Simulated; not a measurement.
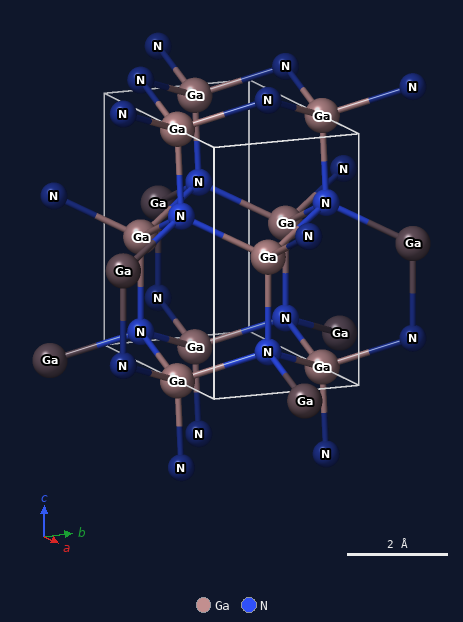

Figure 1. The input geometry (ball-and-stick view of the cell 2 times as large as that of the calculation, set on its symmetry axes, seen slightly off an axis; neighbours outside the cell are drawn fainter). Near neighbours in the crystal (not all of them lie inside the picture): Ga has 4 N at 1.76 to 2.20 Å; N has 4 Ga at 1.76 to 2.20 Å.

# GaN: single-point calculation

GaN (Cm, 4 atoms in the cell), computed with DFT PBEsol, scalar-relativistic, plane waves, PAW, no spin polarisation.

The structure derives from an entry of the Crystallography Open Database. It belongs to a series of runs on one base structure; here: atom 3 (N) moved by (-0.200, -0.200) A along y and z. Figures and captions count atoms from 1; the log counts them from 0 in places.

## The input
```yaml
crystal:
  lattice:
    - [3.1825784872, 0.0, 0.0]
    - [-1.5912892436, 2.7561938194, 0.0]
    - [0.0, 0.0, 5.1854260795]
  atoms:
    - { symbol: Ga, position: [0.3333333333, 0.6666666667, 0.9991941071] }
    - { symbol: Ga, position: [0.6666666667, 0.3333333333, 0.4991941071] }
    - { symbol: "N", position: [0.2970514147, 0.5941028293, 0.3372362562] }
    - { symbol: "N", position: [0.6666666667, 0.3333333333, 0.8758058929] }
basis:
  ecutwfc: 420
kpoints:
  mp_grid: { grid: [12, 12, 6] }
hamiltonian:
  xc: pbesol
scf:
  occupations: { method: gaussian, width: 0.05 }
output:
  forces: true
  stress: true
  eigenvalues: true
  write_density: true
  write_potential: true
  elf: true
  volumetric_format: npy
```

Run on 2 threads of Intel Xeon @ 2.70GHz, 189 GiB of memory available, shared host.

Launched with:
```bash
dft run input.yaml --threads 2 --pin off --max-ram 5120MiB --backend cpu --events-out ev --progress --plain --runs-dir out
```

## The program's output
```
Engine: dft, x86_64-unknown-linux-gnu
Pseudopotentials: kind: paw
Pseudopotential: Ga, paw, valence charge 13, recommended cutoff 420 eV (normal), Ga.paw
Pseudopotential: N, paw, valence charge 5, recommended cutoff 420 eV (normal), N.paw
Functional definition: PBEsol
  exchange = pbesol_x
  correlation = pbesol_c
Crystal: 4 atoms, lattice volume = 45.486 Å³
Basis set: ecut = 420 eV, 893 PW (Γ), exchange–correlation on 48×48×72 points (8 copies of the dense FFT grid, shifted against one another)
Bands: 22, of which v1, the nominal top of the filled ones, is band 18 counted from 1 (17 counted from 0)
Symmetry: 2 space group operations
Space group: Cm (ITA 8), of the structure as read, at distance tolerance 3.6e-5 Å
k-points: 242 of 864 (time reversal used)
Non-local potential: Ga, projectors of the file, l = 0: 2, l = 1: 2, l = 2: 3, l = 3: 1
Non-local potential: N, projectors of the file, l = 0: 2, l = 1: 2, l = 2: 1
PAW form: soft (Blöchl's): semilocal exchange-correlation on the pseudo side does not see the compensation charge
PAW frozen core: Ga, regenerated for the run's functional, and the local potential with it (the file was generated under x = pbe(κ = 0.804, μ = 0.2195149727645171), c = pbe(β = 0.06672455060314922))
PAW frozen core: N, regenerated for the run's functional, and the local potential with it (the file was generated under x = pbe(κ = 0.804, μ = 0.2195149727645171), c = pbe(β = 0.06672455060314922))
PAW one-centre angular grid: Ga, 590 points (default); XC on 64 Gauss nodes
PAW one-centre angular grid: N, 110 points (default); XC on 64 Gauss nodes
Initial density: superposition of atomic densities (neutral atoms: chi_scale 0, normalization atom), corrected by the library's trained network
Initial wavefunctions: pseudopotential atomic-orbital guess
Functional: x = pbesol(κ = 0.804, μ = 0.12345679012345678), c = pbesol(β = 0.046)
SCF iter   1: F=—  HF=-8245.159264 eV  |F-HF|=—  |Δ(HF+E_count)|=         —  Δρ=1.27e-2  dr2=7.29e-2  ethr=1.77e-3  ⟨swp⟩=5.1  Hψ=21467  notcnv=0
preconditioner: auto → Resta (q_TF=auto, 2.624 Å⁻¹)  ε∞=5.1  [insulator: Δε(μ)=1.461 eV  Ē_g=16.374 eV  σ=0.050 eV  W_gap=1.00  n_scr=22 (ndim 8)  ℏωp=33.0 eV  f_vac=0.005  D(μ)=0.00/eV (n_scr^D=0)  ε∞_Penn≈5.1]
SCF iter   2: F=—  HF=-8245.139326 eV  |F-HF|=—  |Δ(HF+E_count)|=   1.99e-2  Δρ=1.92e-3  dr2=1.63e-3  ethr=2.03e-4  ⟨swp⟩=2.1  Hψ=9387  notcnv=0
SCF iter   3: F=—  HF=-8245.139186 eV  |F-HF|=—  |Δ(HF+E_count)|=   1.40e-4  Δρ=9.33e-4  dr2=3.01e-4  ethr=4.52e-6  ⟨swp⟩=2.3  Hψ=7614  notcnv=0
SCF iter   4: F=—  HF=-8245.139213 eV  |F-HF|=—  |Δ(HF+E_count)|=   2.63e-5  Δρ=1.91e-4  dr2=1.73e-5  ethr=8.37e-7  ⟨swp⟩=2.5  Hψ=9941  notcnv=0
SCF iter   5: F=—  HF=-8245.139206 eV  |F-HF|=—  |Δ(HF+E_count)|=   6.84e-6  Δρ=1.10e-4  dr2=3.96e-6  ethr=4.81e-8  ⟨swp⟩=2.0  Hψ=9650  notcnv=0
SCF iter   6: F=—  HF=-8245.139208 eV  |F-HF|=—  |Δ(HF+E_count)|=   1.96e-6  Δρ=2.02e-5  dr2=1.68e-7  ethr=1.10e-8  ⟨swp⟩=2.0  Hψ=9103  notcnv=0
SCF iter   7: F=-8245.139208 eV  HF=-8245.139208 eV  |F-HF|=1.02e-8  |Δ(HF+E_count)|=   7.76e-8  Δρ=6.74e-6  dr2=1.82e-8  ethr=2.78e-10  ⟨swp⟩=7.7  Hψ=30938  notcnv=0
SCF 1 converged in 7 iterations: F = -8245.139208 eV  dr2 = 1.82e-8
  greatest PAW one-centre occupation: 0.996 electrons in one spin orbital (limit 2), on the Ga atom at site 0 (counted from 0), in its partial waves of l = 2
SCF converged after 7 iterations
Free energy (F): -8245.139208 eV
Harris-Foulkes:  -8245.139208 eV  (|F-HF|=1.02e-8)
Internal energy: -8245.139208 eV  (E = F + TS)
E sigma→0 (E₀):  -8245.139208 eV
Fermi energy:    10.618769 eV
--- Per-component energies (eV) ---
  E_band       = -14.280371
  E_kinetic    = 494.261594
  E_local      = -3909.173861  (includes V_loc(G=0)·N_el)
  E_nonlocal   = 951.007163
  E_hartree    = 1795.466091
  E_xc         = -255.711800
  E_vxc        = -268.114767  (∫ρ·V_xc dr)
  E_paw        = -4151.418940  (= ΣΔE_a)
  E_vpaw       = -873.194109  (= ΣTr[D̂ρ^β])
  E_aug_tail   = 0.000037  (compensation charges beyond the density's cutoff)
  E_ewald      = -3171.351645
  E_core_change = 1.782153  (= ΣΔE_core)
  E_smearing   = -0.000000  (= −TS)
  E_closure    = -0.000000  (closes the sum)
  Σ components = -8245.139208   (vs F -8245.139208, Δ=0.00e0)
--- Forces (eV/Å), atoms counted from 1 ---
  atom   1  Ga     0.00000000     0.14594659    -2.59622428
  atom   2  Ga     0.00000000    -0.87289946    -0.73662878
  atom   3  N      0.00000000     0.84394432     4.52871228
  atom   4  N      0.00000000    -0.11698455    -1.19584375
  max |Σ_I F_I| component: 1.55e-5 eV/Å
--- Stress (GPa, compression-positive) ---
        1.634440       0.000000       0.000000
        0.000000      -3.781399      -3.220896
        0.000000      -3.220896      13.924695
  P = ⅓ Tr σ = 3.9259 GPa (39.259 kbar)
--- Band table (eV; the first three rows and the last of 242) ---
  k-point 0: bands = ["-6.4922", "-5.4878", "-3.9851", "-3.9687", "-3.9008", "-3.7804", "-3.7787", "-3.6902", "-3.6847", "-3.4630", "-3.4491", "-2.1651", "2.1479", "8.3024", "8.7714", "9.2857", "9.6846", "9.8406", "11.3970", "14.0691", "18.1341", "19.4134"]
  k-point 1: bands = ["-6.4095", "-5.5205", "-3.9777", "-3.9690", "-3.8946", "-3.7856", "-3.7836", "-3.6839", "-3.6779", "-3.4634", "-3.4507", "-2.4691", "2.6882", "8.3806", "8.5264", "8.8167", "9.5870", "9.7647", "12.0517", "14.0922", "17.9039", "19.4908"]
  k-point 2: bands = ["-6.1925", "-5.6329", "-3.9693", "-3.9608", "-3.8573", "-3.7948", "-3.7932", "-3.6716", "-3.6640", "-3.4636", "-3.4545", "-3.0153", "3.9471", "7.0985", "8.5939", "8.9149", "9.3355", "9.6625", "13.0440", "14.0820", "17.3863", "19.3559"]
  k-point 241: bands = ["-5.5080", "-5.3176", "-3.8946", "-3.8623", "-3.8220", "-3.7312", "-3.7133", "-3.6291", "-3.5213", "-3.4654", "-2.1958", "-1.9801", "3.3635", "3.5656", "6.0950", "6.7888", "7.8577", "7.9910", "14.5518", "15.8066", "16.3542", "17.5539"]
```

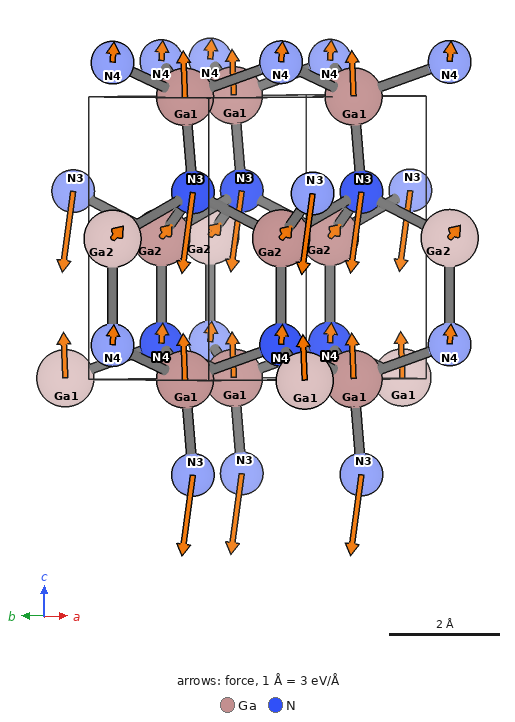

Figure 2. Forces on the atoms as orange arrows (ball-and-stick view of the cell 2 times as large as that of the calculation, set on its symmetry axes, seen at an oblique angle; neighbours outside the cell are drawn fainter; atoms are numbered from 1 in the order of the input). The largest act on N3 (4.61 eV/Å); Ga1 (2.60 eV/Å). The geometry is not a stationary point of this energy.

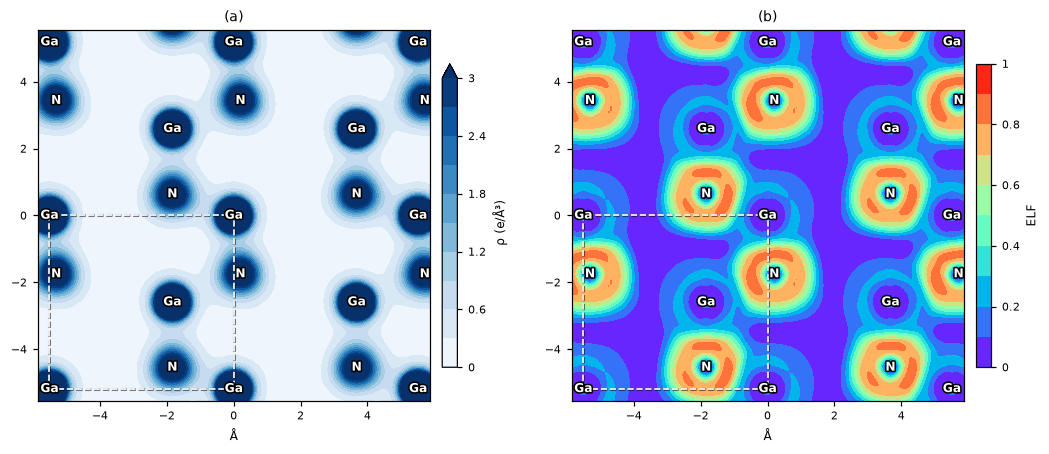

Figure 3. (a) valence charge density (pseudo); (b) electron localisation function on the (010) plane of the conventional cell. The section cuts through Ga and N sites. Ga–N (1.76 Å): ρ is about 1 e/Å³ halfway; the ELF is about 0.55 at the midpoint. Ga–N (1.95 Å): ρ at the midpoint is about 0.75 e/Å³; the ELF is about 0.45 at the midpoint. Away from the nuclei the density in this plane falls to 0.03 e/Å³ at its lowest. The fields are those of the smooth PAW valence density.

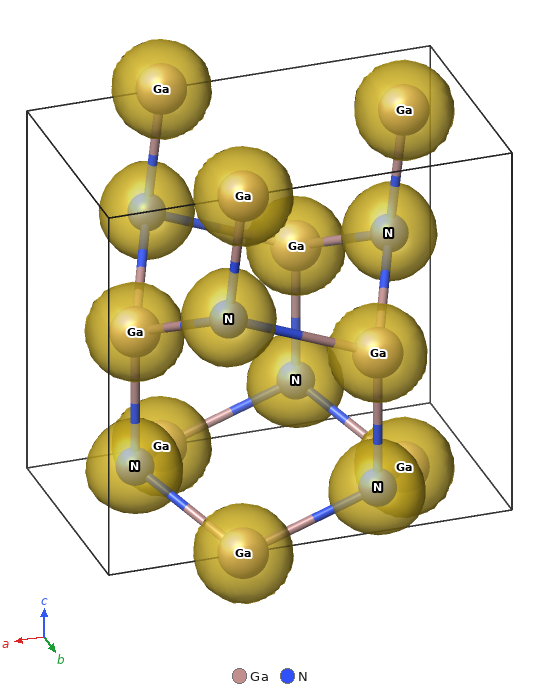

Figure 4. Isosurface of the valence charge density (pseudo) at 1.5 e/Å³ (yellow), seen at an oblique angle. Sticks mark near contacts. The outline is the cell set on symmetry axes. At this value the density breaks into separate islands; it holds about 60 % of the electrons treated as valence (semicore included). It is pinched off along the Ga–N (1.76 Å) and Ga–N (1.94 Å) contacts. On the grid the lowest density along these lines, outside the cores, is 1 e/Å³ (Ga–N, 1.76 Å) and 0.75 e/Å³ (Ga–N, 1.94 Å).

## Results in brief

| quantity | value |
| --- | --- |
| outcome | converged |
| space group (tolerance 0.01 Å) | Cm (8) |
| electrons treated | 36 |
| free energy | −8245.1392 eV |
| Fermi energy | 10.619 eV |
| gap on the k-point mesh | 1.56 eV |
| pressure | 3.93 GPa |
| largest force (length of the vector) | 4.607 eV/Å |
| wall time | 28 s (CPU time 50 s) |
| peak memory | 0.54 GiB |
